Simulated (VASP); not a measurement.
# Which axis? Three views of PbO₂

Plattnerite (PbO₂), tetragonal, space group P4₂/mnm (No. 136), a = 4.989 Å and c = 3.416 Å. This is the relaxed structure, by r²SCAN in VASP.

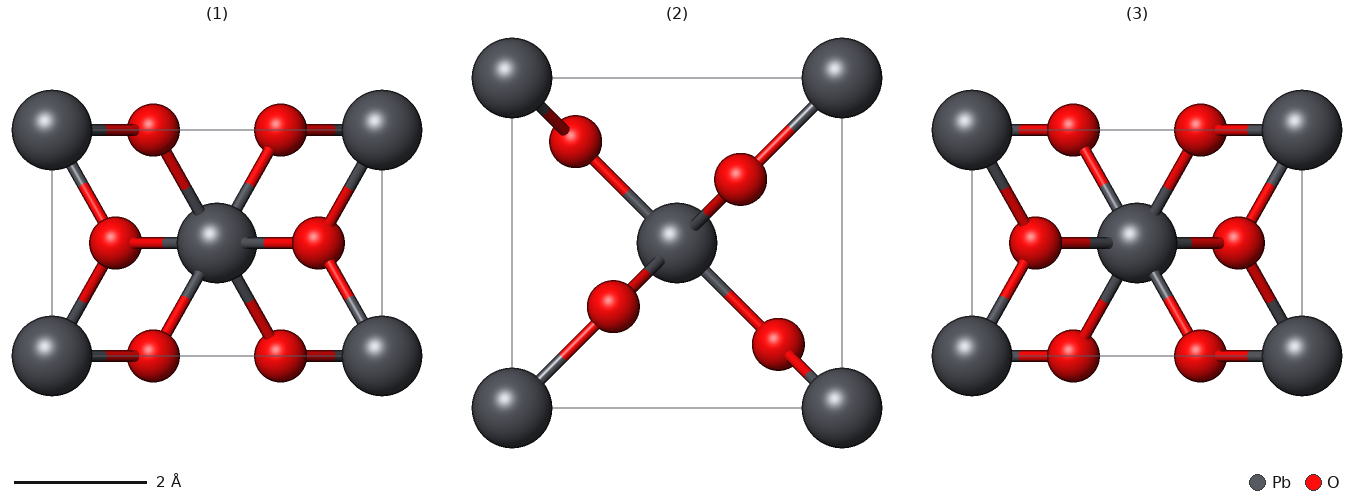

**Which panel looks down c?** Panel (2). Down c the outline of a tetragonal cell is a square, 4.99 Å on a side. The other two show rectangles of 4.99 by 3.42 Å.

Atoms that lie behind one another merge in such a view: the 15 balls drawn show at 11 places down a, 11 places down b and 9 places down c.

Cost of the run (VASP, cell relaxation, r2SCAN, PbO2, 6 atoms, k-mesh 5×5×7, cutoff 560 eV): 10 min of wall time on 2 MPI ranks of AMD EPYC 7R43 (Zen 3), shared host.
